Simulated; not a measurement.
## Single-point calculation of AlP

System: AlP (F-43m, 2 atoms in the cell).
Method: DFT PBEsol, scalar-relativistic, plane waves, PAW, no spin polarisation.

The structure derives from an entry of the Crystallography Open Database.

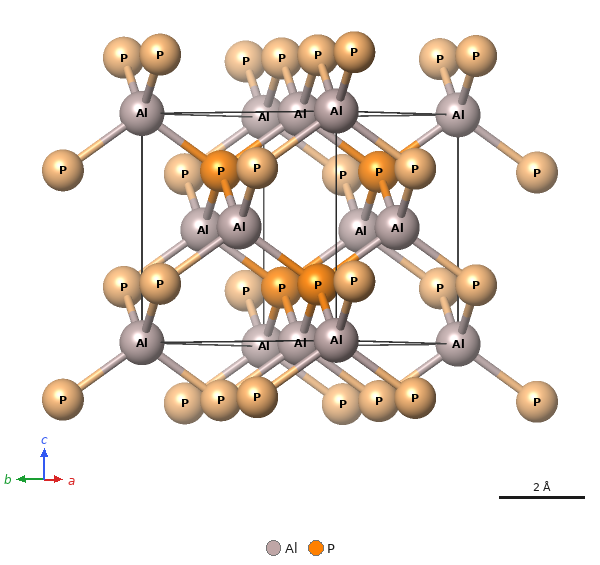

Fig. 1: The structure (ball-and-stick view of the cell 4 times as large as that of the calculation, set on its symmetry axes, seen at an oblique angle; neighbours outside the cell are drawn fainter). An atom can appear more than once, as a periodic image. Near neighbours in the periodic cell (some may lie outside the picture): Al has 4 P at 2.36 Å; P has 4 Al at 2.36 Å.

## Input file
```yaml
crystal:
  lattice:
    - [0.0, 2.7255, 2.7255]
    - [2.7255, 0.0, 2.7255]
    - [2.7255, 2.7255, 0.0]
  atoms:
    - { symbol: Al, position: [0.0, 0.0, 0.0] }
    - { symbol: P, position: [0.75, 0.75, 0.75] }
basis:
  ecutwfc: 420
kpoints:
  mp_grid: { grid: [6, 6, 6] }
hamiltonian:
  xc: pbesol
scf:
  occupations: { method: gaussian, width: 0.1 }
output:
  forces: true
  stress: true
  eigenvalues: true
```

Hardware: 2 threads of Intel Xeon (Granite Rapids), 32 GiB of memory available, shared host.

Run as:
```bash
dft run input.yaml --threads 2 --pin off --max-ram 5120MiB --backend cpu --events-out ev --progress --plain --runs-dir out
```

## Log
```
Engine: dft, x86_64-unknown-linux-gnu
Pseudopotentials: kind: paw
Pseudopotential: Al, paw, valence charge 3, recommended cutoff 420 eV (normal), Al.paw
Pseudopotential: P, paw, valence charge 5, recommended cutoff 420 eV (normal), P.paw
Functional definition: PBEsol
  exchange = pbesol_x
  correlation = pbesol_c
Crystal: 2 atoms, lattice volume = 40.492 Å³
Basis set: ecut = 420 eV, 749 PW (Γ), exchange–correlation on 54×54×54 points (8 copies of the dense FFT grid, shifted against one another)
Bands: 8, of which v1, the nominal top of the filled ones, is band 4 counted from 1 (3 counted from 0)
Symmetry: 24 space group operations
Space group: F-43m (ITA 216), of the structure as read, at distance tolerance 3.4e-5 Å
k-points: 16 of 216 (time reversal used)
Non-local potential: Al, projectors of the file, l = 0: 2, l = 1: 2, l = 2: 1
Non-local potential: P, projectors of the file, l = 0: 2, l = 1: 2, l = 2: 2
PAW form: soft (Blöchl's): semilocal exchange-correlation on the pseudo side does not see the compensation charge
PAW frozen core: Al, regenerated for the run's functional, and the local potential with it (the file was generated under x = pbe(κ = 0.804, μ = 0.2195149727645171), c = pbe(β = 0.06672455060314922))
PAW frozen core: P, regenerated for the run's functional, and the local potential with it (the file was generated under x = pbe(κ = 0.804, μ = 0.2195149727645171), c = pbe(β = 0.06672455060314922))
PAW one-centre angular grid: Al, 110 points (default); XC on 64 Gauss nodes
PAW one-centre angular grid: P, 110 points (default); XC on 64 Gauss nodes
Initial density: superposition of atomic densities (neutral atoms: chi_scale 0, normalization atom), corrected by the library's trained network
Initial wavefunctions: pseudopotential atomic-orbital guess
Functional: x = pbesol(κ = 0.804, μ = 0.12345679012345678), c = pbesol(β = 0.046)
SCF iter   1: F=—  HF=-1265.726928 eV  |F-HF|=—  |Δ(HF+E_count)|=         —  Δρ=3.32e-3  dr2=7.89e-3  ethr=1.77e-3  ⟨swp⟩=5.8  Hψ=1157  notcnv=0
preconditioner: auto → none  [insulator: Δε(μ)=1.374 eV  Ē_g=9.917 eV  σ=0.100 eV  W_gap=1.00  n_scr=8 (ndim 8)  ℏωp=16.5 eV  f_vac=0.000  D(μ)=0.00/eV (n_scr^D=0)  ε∞_Penn≈3.8]
SCF iter   2: F=—  HF=-1265.724799 eV  |F-HF|=—  |Δ(HF+E_count)|=   2.13e-3  Δρ=9.75e-4  dr2=3.88e-4  ethr=9.86e-5  ⟨swp⟩=2.1  Hψ=311  notcnv=0
SCF iter   3: F=—  HF=-1265.724810 eV  |F-HF|=—  |Δ(HF+E_count)|=   1.13e-5  Δρ=3.63e-4  dr2=5.00e-5  ethr=4.85e-6  ⟨swp⟩=1.6  Hψ=146  notcnv=0
SCF iter   4: F=—  HF=-1265.724811 eV  |F-HF|=—  |Δ(HF+E_count)|=   9.68e-7  Δρ=5.04e-5  dr2=5.78e-7  ethr=6.25e-7  ⟨swp⟩=2.4  Hψ=189  notcnv=0
iter 5 did not close the SCF: its close was put off for the readings that it lacked (scf_convergence_deferred on its scf_iter line)
SCF iter   5: F=-1265.724811 eV  HF=-1265.724811 eV  |F-HF|=8.87e-11  |Δ(HF+E_count)|=   3.72e-7  Δρ=3.52e-6  dr2=4.40e-9  ethr=7.23e-9  ⟨swp⟩=2.5  Hψ=187  notcnv=0
SCF iter   6: F=-1265.724811 eV  HF=-1265.724811 eV  |F-HF|=1.35e-10  |Δ(HF+E_count)|=   2.08e-9  Δρ=5.25e-7  dr2=1.90e-10  ethr=5.51e-11  ⟨swp⟩=3.7  Hψ=726  notcnv=0
SCF 1 converged in 6 iterations: F = -1265.724811 eV  dr2 = 1.90e-10
  greatest PAW one-centre occupation: 0.778 electrons in one spin orbital (limit 2), on the P atom at site 1 (counted from 0), in its partial waves of l = 0
```

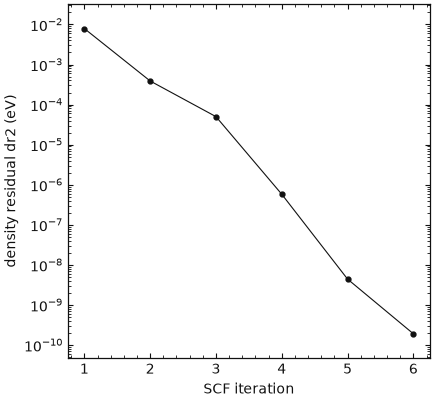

Fig. 2: Convergence of the self-consistent field: density residual dr2 against the SCF iteration. The residual falls at every step.

```
SCF converged after 6 iterations
Free energy (F): -1265.724811 eV
Harris-Foulkes:  -1265.724811 eV  (|F-HF|=1.35e-10)
Internal energy: -1265.724811 eV  (E = F + TS)
E sigma→0 (E₀):  -1265.724811 eV
Fermi energy:    5.758764 eV
--- Per-component energies (eV) ---
  E_band       = 4.563444
  E_kinetic    = 93.893598
  E_local      = -81.753478  (includes V_loc(G=0)·N_el)
  E_nonlocal   = 44.953943
  E_hartree    = 24.534505
  E_xc         = -100.637472
  E_vxc        = -90.135928  (∫ρ·V_xc dr)
  E_paw        = -1009.107229  (= ΣΔE_a)
  E_vpaw       = -11.463605  (= ΣTr[D̂ρ^β])
  E_aug_tail   = 0.000001  (compensation charges beyond the density's cutoff)
  E_ewald      = -237.673915
  E_core_change = 0.065235  (= ΣΔE_core)
  E_smearing   = -0.000000  (= −TS)
  E_closure    = -0.000000  (closes the sum)
  Σ components = -1265.724811   (vs F -1265.724811, Δ=0.00e0)
--- Forces (eV/Å), atoms counted from 1 ---
  atom   1  Al    -0.00000000     0.00000000     0.00000000
  atom   2  P      0.00000000    -0.00000000     0.00000000
  max |Σ_I F_I| component: 3.70e-17 eV/Å
--- Stress (GPa, compression-positive) ---
        0.992324       0.000000      -0.000000
        0.000000       0.992324       0.000000
       -0.000000       0.000000       0.992324
  P = ⅓ Tr σ = 0.9923 GPa (9.923 kbar)
--- Band table (eV; the first three rows and the last of 16) ---
  k-point 0: bands = ["-6.5066", "5.0449", "5.0449", "5.0449", "8.2825", "9.5525", "9.5525", "9.5525"]
  k-point 1: bands = ["-6.1998", "3.1464", "4.7993", "4.7993", "8.6090", "9.9885", "9.9885", "10.6510"]
  k-point 2: bands = ["-5.3981", "0.6542", "4.4252", "4.4252", "8.0292", "10.0204", "10.0204", "12.8652"]
  k-point 15: bands = ["-4.0846", "-0.0354", "2.0789", "2.3207", "8.2445", "9.2789", "12.6241", "12.9877"]
```

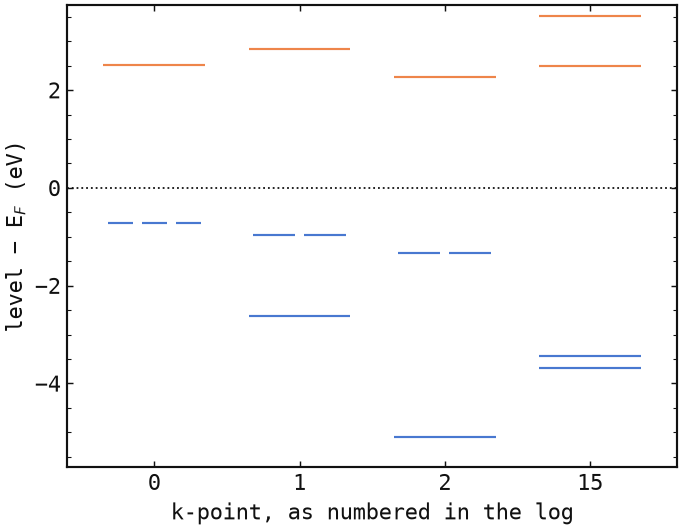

Fig. 3: Kohn–Sham levels near the Fermi level (dotted) at the few k-points that the log prints; levels within 0.02 eV of each other stand side by side. Among these points the highest filled and lowest empty levels are 2.98 eV apart; the gap on the full mesh, 1.43 eV, has an edge at a point that isn't printed.

## Key numbers

- outcome: converged
- space group (tolerance 0.01 Å): F-43m (216)
- electrons treated: 8
- free energy: −1265.7248 eV
- Fermi energy: 5.759 eV
- gap on the k-point mesh: 1.43 eV
- pressure: 0.99 GPa
- largest force (length of the vector): under 0.001 eV/Å
- peak memory: 0.33 GiB
